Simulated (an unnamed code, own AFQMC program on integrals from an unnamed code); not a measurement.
# CH2N (doublet): AFQMC on the coupled-cluster ladder at distance N1–C2 = 2.678 Å, cc-pVDZ

How near does AFQMC come to the top of the ladder for CH2N (doublet)?

The runs use the unnamed code, Gaussian basis, and an in-house AFQMC program on its integrals; all values are calculated; cc-pVDZ, frozen cores.

Plan: PBE (unrestricted); r2SCAN (unrestricted); PBE0 (unrestricted); B3LYP (unrestricted); wB97M-V (unrestricted); B2PLYP (unrestricted); CCSD(T) on UHF; CCSDT(Q) on UHF; Phaseless AFQMC, single-determinant trial on UHF.

1 further run of the same task is left out (it didn't finish). Runs told in other sessions of the task aren't counted.

## 1. The system

The geometry derives from a PBE0/def2-TZVP stationary point (not a proven minimum). One bond is set to the value named and the two fragments are kept rigid.

4 atoms, charge 0, spin multiplicity 2.

Atoms are counted from 1 here; the program's logs count them from 0.

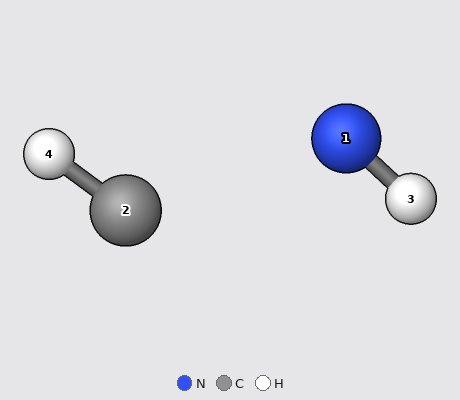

The geometry (nitrogen blue, carbon grey, hydrogen white); atoms are numbered from 1 in the order of the file.

## 2. PBE (unrestricted)

Contents of in.yaml:

```yaml
crystal:
  periodic: [false, false, false]
  atoms:
    - {symbol: N, position_ang: [0.000000, -0.373962, 1.191589]}
    - {symbol: C, position_ang: [0.000000, 0.427912, -1.363540]}
    - {symbol: H, position_ang: [0.000000, 0.333320, 1.926267]}
    - {symbol: H, position_ang: [0.000000, -0.235648, -2.236965]}
basis:
  gaussian: {orbitals: cc-pVDZ}
magnetization: {spin_polarized: true, initial_magnetization: 1}
hamiltonian: {xc: {name: PBE}}
output: {orbitals: {seedname: orbitals}}
```

Started as:

```sh
$ dft run in.yaml --threads 1 --pin off --events-out ev --progress --plain --max-ram 1382MiB
```

Standard output:

```text
Functional definition: PBE
  name "PBE"
  cite "Perdew, Burke & Ernzerhof, Phys. Rev. Lett. 77, 3865 (1996) doi:10.1103/PhysRevLett.77.3865"
  parent pbe
  parameter kappa = 0.804
  parameter beta = 0.06672455060314922
  exchange = pbe_x(kappa = kappa, mu = beta*pi^2/3)
  correlation = pbe_c(beta = beta)
494 factors; their error is unknown
mean field evaluation 1: about -2531.7225 eV, gradient 4.4e1 eV
mean field evaluation 2: about -2340.5277 eV, gradient 1.2e2 eV
mean field evaluation 4: about -2540.4656 eV, gradient 2.2e1 eV
mean field evaluation 8: about -2540.4669 eV, gradient 2.2e1 eV
mean field evaluation 16: about -2546.4090 eV, gradient 9.6e-4 eV
mean field evaluation 32: about -2546.4089 eV, gradient 3.0e-2 eV
mean field evaluation 64: about -2546.2022 eV, gradient 2.1e-6 eV
mean field evaluation 96: about -2546.3624 eV, gradient 5.5e-1 eV
mean field evaluation 128: about -2546.4090 eV, gradient 7.7e-6 eV
mean field -2546.40897403 eV, -93.5788037775 hartree, gradient 7.7e-6 eV, S^2 1.847337; 14 other end points of the search recorded, 0 dependent functions left out
reference -2546.40899603 eV, -93.5788045859 hartree; 8, 7 occupied and 30, 31 virtual orbitals, 494 factors
Total energy: -2546.40899603 eV, -93.5788045859 hartree
```

Wall time 2.2 s (1 thread of AMD EPYC 9R45 (Zen 5), shared host).

From the report: ⟨S²⟩ of the determinant 1.847 (pure doublet: 0.75). The determinant of PBE (⟨S²⟩ 1.85) is far from a pure spin state, so its energy mixes those of several spin states; that is harmless only where they are near-degenerate.

## 3. r2SCAN (unrestricted)

in.yaml, as its differences from that of step 2:

```diff
@@ -10,3 +10,2 @@
 magnetization: {spin_polarized: true, initial_magnetization: 1}
-hamiltonian: {xc: {name: PBE}}
-output: {orbitals: {seedname: orbitals}}
+hamiltonian: {xc: {name: r2SCAN}}
```

Launched as before.

Standard output (excerpt; [...] marks lines left out):

```text
Functional definition: r2SCAN
  name "r2SCAN"
  cite "Furness, Kaplan, Ning, Perdew & Sun, J. Phys. Chem. Lett. 11, 8208 (2020) doi:10.1021/acs.jpclett.0c02405"
  cite "Furness, Kaplan, Ning, Perdew & Sun, J. Phys. Chem. Lett. 11, 9248 (2020) doi:10.1021/acs.jpclett.0c03077"
  parent r2scan
[...]
494 factors; their error is unknown
[...]
mean field -2548.53804820 eV, -93.6570458103 hartree, gradient 5.9e-6 eV, S^2 2.015388; 10 other end points of the search recorded, 0 dependent functions left out
reference -2548.53805522 eV, -93.6570460683 hartree; 8, 7 occupied and 30, 31 virtual orbitals, 494 factors
Total energy: -2548.53805522 eV, -93.6570460683 hartree
```

Wall time 3.5 s (1 thread of AMD EPYC 9R45 (Zen 5), shared host).

From the report: ⟨S²⟩ of the determinant 2.015 (pure doublet: 0.75). The determinant of r2SCAN (⟨S²⟩ 2.02) is far from a pure spin state, so its energy mixes those of several spin states; that is harmless only where they are near-degenerate.

## 4. PBE0 (unrestricted)

in.yaml, as its differences from that of step 3:

```diff
@@ -10,2 +10,3 @@
 magnetization: {spin_polarized: true, initial_magnetization: 1}
-hamiltonian: {xc: {name: r2SCAN}}
+hamiltonian: {xc: {name: PBE0}}
+output: {orbitals: {seedname: orbitals}}
```

Same command.

Standard output (excerpt; [...] marks lines left out):

```text
Functional definition: PBE0
  name "PBE0"
  cite "Adamo & Barone, J. Chem. Phys. 110, 6158 (1999) doi:10.1063/1.478522"
  cite "Perdew, Burke & Ernzerhof, Phys. Rev. Lett. 77, 3865 (1996) doi:10.1103/PhysRevLett.77.3865"
  parent pbe
[...]
358 factors; integrals over basis functions are off by at most 1.2e-3 eV
[...]
mean field -2546.85501685 eV, -93.5951955491 hartree, gradient 7.7e-6 eV, S^2 1.922430; 8 other end points of the search recorded, 0 dependent functions left out
reference -2546.85503312 eV, -93.5951961466 hartree; 8, 7 occupied and 30, 31 virtual orbitals, 358 factors
Total energy: -2546.85503312 eV, -93.5951961466 hartree
```

Run time: 1.1 s. Hardware: 1 thread of AMD EPYC 9R45 (Zen 5), shared host.

From the report: ⟨S²⟩ of the determinant 1.922 (pure doublet: 0.75). The determinant of PBE0 (⟨S²⟩ 1.92) is far from a pure spin state, so its energy mixes those of several spin states; that is harmless only where they are near-degenerate.

## 5. B3LYP (unrestricted)

in.yaml, as its differences from that of step 4:

```diff
@@ -10,3 +10,2 @@
 magnetization: {spin_polarized: true, initial_magnetization: 1}
-hamiltonian: {xc: {name: PBE0}}
-output: {orbitals: {seedname: orbitals}}
+hamiltonian: {xc: {name: B3LYP}}
```

The command is unchanged.

Standard output (excerpt; [...] marks lines left out):

```text
Functional definition: B3LYP
  name "B3LYP"
  cite "Stephens, Devlin, Chabalowski & Frisch, J. Phys. Chem. 98, 11623 (1994) doi:10.1021/j100096a001"
  cite "Becke, Phys. Rev. A 38, 3098 (1988) doi:10.1103/PhysRevA.38.3098"
  cite "Lee, Yang & Parr, Phys. Rev. B 37, 785 (1988) doi:10.1103/PhysRevB.37.785"
  cite "Vosko, Wilk & Nusair, Can. J. Phys. 58, 1200 (1980) doi:10.1139/p80-159"
[...]
358 factors; integrals over basis functions are off by at most 1.2e-3 eV
[...]
mean field -2550.09424165 eV, -93.7142348648 hartree, gradient 2.3e-6 eV, S^2 1.845394; 8 other end points of the search recorded, 0 dependent functions left out
reference -2550.09440514 eV, -93.7142408729 hartree; 8, 7 occupied and 30, 31 virtual orbitals, 358 factors
Total energy: -2550.09440514 eV, -93.7142408729 hartree
```

It took 1.4 s on 1 thread of AMD EPYC 9R45 (Zen 5), shared host.

From the report: ⟨S²⟩ of the determinant 1.845 (pure doublet: 0.75). The determinant of B3LYP (⟨S²⟩ 1.85) is far from a pure spin state, so its energy mixes those of several spin states; that is harmless only where they are near-degenerate.

## 6. wB97M-V (unrestricted)

in.yaml, as its differences from that of step 5:

```diff
@@ -10,2 +10,3 @@
 magnetization: {spin_polarized: true, initial_magnetization: 1}
-hamiltonian: {xc: {name: B3LYP}}
+hamiltonian: {xc: {name: wB97M-V}}
+output: {orbitals: {seedname: orbitals}}
```

Launched as before.

Standard output (excerpt; [...] marks lines left out):

```text
Functional definition: wB97M-V
  name "wB97M-V"
  cite "Mardirossian & Head-Gordon, J. Chem. Phys. 144, 214110 (2016) doi:10.1063/1.4952647"
  cite "Becke, J. Chem. Phys. 107, 8554 (1997) doi:10.1063/1.475007"
  cite "Vydrov & Van Voorhis, J. Chem. Phys. 133, 244103 (2010) doi:10.1063/1.3521275"
  # Of w^i u^j: cxij and so on, Table III.
[...]
  gx(w, u) = 1 - cx + cx01*u + cx10*w
  gss(w, u) = css00 + css04*u^4 + css10*w + css20*w^2 + css43*w^4*u^3
  gos(w, u) = cos00 + cos10*w + (cos20 + cos21*u)*w^2 + (cos60 + cos61*u)*w^6
[...]
      + integral(e_c_pw_mod_opposite_spin*gos(b97_w_opposite, b97_u_opposite)) + vv10(b, c)
358 factors; integrals over basis functions are off by at most 1.2e-3 eV
109 factors; integrals over basis functions are off by at most 2.3e-5 eV
[...]
mean field -2548.78350583 eV, -93.6660662117 hartree, gradient 4.0e-6 eV, S^2 1.765565; 9 other end points of the search recorded, 0 dependent functions left out
reference -2548.78353220 eV, -93.6660671807 hartree; 8, 7 occupied and 30, 31 virtual orbitals, 358 factors
Total energy: -2548.78353220 eV, -93.6660671807 hartree
```

Run time: 5.5 s. Hardware: 1 thread of AMD EPYC 9R45 (Zen 5), shared host.

From the report: ⟨S²⟩ of the determinant 1.766 (pure doublet: 0.75). The determinant of wB97M-V (⟨S²⟩ 1.77) is far from a pure spin state, so its energy mixes those of several spin states; that is harmless only where they are near-degenerate.

## 7. B2PLYP (unrestricted)

in.yaml, as its differences from that of step 6:

```diff
@@ -10,3 +10,3 @@
 magnetization: {spin_polarized: true, initial_magnetization: 1}
-hamiltonian: {xc: {name: wB97M-V}}
-output: {orbitals: {seedname: orbitals}}
+hamiltonian: {xc: {name: B2PLYP}}
+correlation: {electrons: outside_noble_gas}
```

Same command.

Standard output (excerpt; [...] marks lines left out):

```text
Functional definition: B2PLYP
  name "B2PLYP"
  cite "Grimme, J. Chem. Phys. 124, 034108 (2006) doi:10.1063/1.2148954"
  cite "Becke, Phys. Rev. A 38, 3098 (1988) doi:10.1103/PhysRevA.38.3098"
  cite "Lee, Yang & Parr, Phys. Rev. B 37, 785 (1988) doi:10.1103/PhysRevB.37.785"
[...]
358 factors; integrals over basis functions are off by at most 1.2e-3 eV
[...]
mean field -2545.78240197 eV, -93.5557776790 hartree, gradient 1.7e-6 eV, S^2 1.929363; 9 other end points of the search recorded, 0 dependent functions left out
2 core orbitals not correlated: weight in the atoms' cores, before any rotation towards them, 1.000 or more for the frozen orbitals, at most 0.000 for the correlated occupied ones
reference -2545.78250534 eV, -93.5557814779 hartree; 6, 5 occupied and 30, 31 virtual orbitals, 358 factors
second order -6.05701600 eV of doubles, -0.00000000 eV of singles
Total energy: -2547.41789966 eV, -93.6158811106 hartree
```

It took 1.6 s on 1 thread of AMD EPYC 9R45 (Zen 5), shared host.

From the report: ⟨S²⟩ of the determinant 1.929 (pure doublet: 0.75). The determinant of B2PLYP (⟨S²⟩ 1.93) is far from a pure spin state, so its energy mixes those of several spin states; that is harmless only where they are near-degenerate.

## 8. CCSD(T) on UHF

in.yaml, as its differences from that of step 7:

```diff
@@ -10,3 +10,2 @@
 magnetization: {spin_polarized: true, initial_magnetization: 1}
-hamiltonian: {xc: {name: B2PLYP}}
-correlation: {electrons: outside_noble_gas}
+correlation: {method: ccsd_t, electrons: outside_noble_gas, hamiltonian_folder: ham}
```

Launched as before.

Standard output (excerpt; [...] marks lines left out):

```text
Functional definition: HF
  name "HF"
  cite "Fock, Z. Phys. 61, 126 (1930) doi:10.1007/BF01340294"
  parent pbe
[...]
358 factors; integrals over basis functions are off by at most 1.2e-3 eV
[...]
mean field -2537.34516475 eV, -93.2457149301 hartree, gradient 2.3e-6 eV, S^2 2.722151; 18 other end points of the search recorded, 0 dependent functions left out
determinant -2537.34516475 eV, -93.2457149301 hartree, with singles and doubles -2542.87788277 eV, -93.4490385673 hartree
determinant -2537.28598073 eV, -93.2435399577 hartree, with singles and doubles -2543.36869999 eV, -93.4670757673 hartree
determinant -2537.14212949 eV, -93.2382535219 hartree, with singles and doubles -2543.33601546 eV, -93.4658746331 hartree
determinant -2536.99345941 eV, -93.2327899972 hartree, with singles and doubles -2543.26713324 eV, -93.4633432580 hartree
[...]
determinant -2537.34516475 eV, -93.2457149301 hartree, with singles and doubles -2542.88732261 eV, -93.4493854750 hartree
determinant -2537.28598073 eV, -93.2435399577 hartree, with singles and doubles -2543.40202681 eV, -93.4683005055 hartree
determinant -2537.14212949 eV, -93.2382535219 hartree, with singles and doubles -2543.39929863 eV, -93.4682002467 hartree
determinant -2536.99345941 eV, -93.2327899972 hartree, with singles and doubles -2543.26882472 eV, -93.4634054190 hartree
2 core orbitals not correlated: weight in the atoms' cores, before any rotation towards them, 1.000 or more for the frozen orbitals, at most 0.000 for the correlated occupied ones
reference -2537.28598073 eV, -93.2435399577 hartree; 6, 5 occupied and 30, 31 virtual orbitals, 358 factors
second order -4.84302627 eV of doubles, -0.00000000 eV of singles
cycle   1  -6.11604323 eV  change    2.8e-6 eV  update   7.8e-6
[...]
cycle   3  -6.11603232 eV  change    5.2e-6 eV  update   5.5e-6
perturbative correction -0.10333466 eV, -0.0037974785 hartree
Total energy: -2543.50534770 eV, -93.4720974783 hartree
```

Run time: 3.6 s. Hardware: 1 thread of AMD EPYC 9R45 (Zen 5), shared host.

From the report: ⟨S²⟩ of the determinant 2.089 (pure doublet: 0.75); correlation -6.2194 eV; T1 0.056; largest double amplitude 0.08. The determinant of CCSD(T) (⟨S²⟩ 2.09) is far from a pure spin state, so its energy mixes those of several spin states; high orders of coupled cluster remove much of that, low ones don't.

This run also writes the integrals to the folder ham.

## 9. CCSDT(Q) on UHF

in.yaml, as its differences from that of step 8:

```diff
@@ -10,2 +10,2 @@
 magnetization: {spin_polarized: true, initial_magnetization: 1}
-correlation: {method: ccsd_t, electrons: outside_noble_gas, hamiltonian_folder: ham}
+correlation: {method: ccsdt_q, electrons: outside_noble_gas}
```

Same command.

Standard output (excerpt; [...] marks lines left out):

```text
Functional definition: HF
  name "HF"
  cite "Fock, Z. Phys. 61, 126 (1930) doi:10.1007/BF01340294"
  parent pbe
[...]
668 factors; integrals over basis functions are off by at most 1.8e-7 eV
[...]
mean field -2537.34521049 eV, -93.2457166111 hartree, gradient 2.3e-6 eV, S^2 2.722152; 18 other end points of the search recorded, 0 dependent functions left out
determinant -2537.34521049 eV, -93.2457166111 hartree, with singles and doubles -2542.87790759 eV, -93.4490394793 hartree
determinant -2537.28602876 eV, -93.2435417226 hartree, with singles and doubles -2543.36874875 eV, -93.4670775592 hartree
determinant -2537.14219107 eV, -93.2382557851 hartree, with singles and doubles -2543.33606640 eV, -93.4658765049 hartree
determinant -2536.99351393 eV, -93.2327920008 hartree, with singles and doubles -2543.26718575 eV, -93.4633451878 hartree
[...]
determinant -2537.34521049 eV, -93.2457166111 hartree, with singles and doubles -2542.88734590 eV, -93.4493863309 hartree
determinant -2537.28602876 eV, -93.2435417226 hartree, with singles and doubles -2543.40207809 eV, -93.4683023901 hartree
determinant -2537.14219107 eV, -93.2382557851 hartree, with singles and doubles -2543.39935123 eV, -93.4682021797 hartree
determinant -2536.99351393 eV, -93.2327920008 hartree, with singles and doubles -2543.26887646 eV, -93.4634073204 hartree
2 core orbitals not correlated: weight in the atoms' cores, before any rotation towards them, 1.000 or more for the frozen orbitals, at most 0.000 for the correlated occupied ones
reference -2537.28602876 eV, -93.2435417226 hartree; 6, 5 occupied and 30, 31 virtual orbitals, 668 factors
second order -4.84303772 eV of doubles, -0.00000000 eV of singles
cycle   1  -5.65765228 eV  change   -8.1e-1 eV  update   6.4e-2
[...]
cycle  11  -6.25413434 eV  change   -8.8e-8 eV  update   3.6e-7
perturbative correction -0.00692103 eV, -0.0002543430 hartree
Total energy: -2543.54708412 eV, -93.4736312633 hartree
```

Run time: 49 s. Hardware: 1 thread of AMD EPYC 9R45 (Zen 5), shared host; peak memory 0.53 GiB.

From the report: ⟨S²⟩ of the determinant 2.089 (pure doublet: 0.75); correlation -6.2611 eV; T1 0.058; largest double amplitude 0.10. The determinant of CCSDT(Q) (⟨S²⟩ 2.09) is far from a pure spin state, so its energy mixes those of several spin states; high orders of coupled cluster remove much of that, low ones don't.

## 10. Phaseless AFQMC, single-determinant trial on UHF

It reads the integrals that the CCSD(T) run on this determinant wrote.

Started as:

```sh
$ afqmc ham --method phaseless --trial hf --walkers 120 --populations 1 --least-time 40 --time-step 0.005 --steps-per-block 20 --equilibration-blocks 160 --max-blocks 600 --target-error 0.0024000000000000002 --factor-cut 1e-05 --start spin_pure --seed 3446 --taylor-order 6
```

Standard output:

```text
orbitals 36  electrons 6 5  factors 254 of 358
reference energy -93.24353996 Eh
CCSD correlation -0.22475974 Eh in 24 cycles, weight of the determinant in the CISD state 0.8394
energy of the start -93.248501 Eh
 block  time / (1/Eh)  mean weight  energy / Eh
     1     0.100  1.0005  -93.301981
     2     0.200  1.0003  -93.346127
     3     0.300  1.0030  -93.375824
     4     0.400  1.0004  -93.398565
     5     0.500  1.0005  -93.406319
     6     0.600  0.9988  -93.422986
     7     0.700  1.0021  -93.436907
     8     0.800  1.0011  -93.440836
     9     0.900  1.0004  -93.445512
    10     1.000  1.0012  -93.447980
    15     1.500  1.0000  -93.467554
    29     2.900  1.0002  -93.489602
    43     4.300  0.9991  -93.464669
    57     5.700  1.0001  -93.462530
    71     7.100  1.0018  -93.481647
    85     8.500  0.9979  -93.468229
    99     9.900  1.0012  -93.467307
   113    11.300  0.9988  -93.467291
   127    12.700  1.0000  -93.469283
   141    14.100  0.9997  -93.490480
   155    15.500  1.0043  -93.525226
   169    16.900  1.0002  -93.482208
   183    18.300  0.9979  -93.468722
   197    19.700  1.0026  -93.479651
   211    21.100  1.0006  -93.475251
   225    22.500  1.0019  -93.496704
   239    23.900  1.0008  -93.509145
   253    25.300  1.0001  -93.459624
   267    26.700  0.9991  -93.469133
   281    28.100  1.0011  -93.479152
   295    29.500  0.9990  -93.445865
   309    30.900  1.0005  -93.467071
   323    32.300  0.9998  -93.458618
   337    33.700  1.0001  -93.485704
   351    35.100  1.0000  -93.443770
   365    36.500  1.0025  -93.495671
   379    37.900  0.9984  -93.483236
   393    39.300  1.0000  -93.478931
   407    40.700  1.0016  -93.479495
   421    42.100  1.0011  -93.471630
   435    43.500  0.9991  -93.475829
   449    44.900  0.9997  -93.458048
   463    46.300  0.9994  -93.443743
   477    47.700  0.9981  -93.466241
   491    49.100  1.0009  -93.464784
   505    50.500  1.0004  -93.491139
   519    51.900  0.9982  -93.460879
   533    53.300  1.0002  -93.475214
   547    54.700  1.0008  -93.444686
blocks merged  error / Eh  count
     1  0.000791  400
     2  0.001030  200
     4  0.001312  100
     8  0.001674  50
    16  0.001965  25
    32  0.002068  12
energy -93.469894 +/- 0.001965 Eh
```

Energy -2543.4454 ± 0.0535 eV. Caveats: constraint bias not in the error.

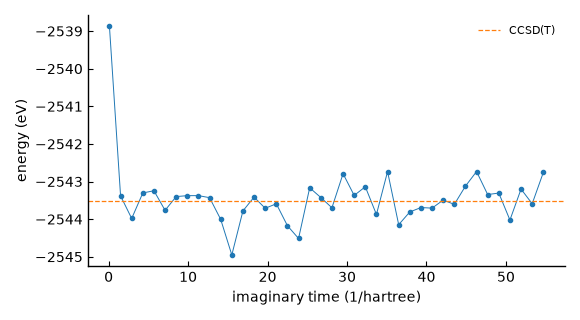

Block energies along the walk.

## 11. AFQMC on the ladder

On the UHF determinant, counted from CCSDT(Q) (a yardstick, not exact):

```tsv
level	energy (eV)	from CCSDT(Q) (kcal/mol)	statistical error (kcal/mol)
HF	-2537.2860	+144.38	
MP2	-2542.1290	+32.70	
CCSD	-2543.4020	+3.35	
CCSD(T)	-2543.5053	+0.96	
CCSDT(Q)	-2543.5471	0.00	
Phaseless AFQMC, single-determinant trial, step 0.005, 120 walkers	-2543.4454	+2.35	1.23
```

The functionals' totals stand on their own zeros and serve differences with other points: PBE -2546.409 eV; r2SCAN -2548.538 eV; PBE0 -2546.855 eV; B3LYP -2550.094 eV; wB97M-V -2548.784 eV; B2PLYP -2547.418 eV.

## 12. Summary of results

```
                                                      quantity                  value
                                  CCSD(T) on UHF from CCSDT(Q)         +0.96 kcal/mol
Phaseless AFQMC, single-determinant trial on UHF from CCSDT(Q)  +2.35 ± 1.23 kcal/mol
```

Error bars are statistical and leave out the constraint, the time step and what remains of the start.
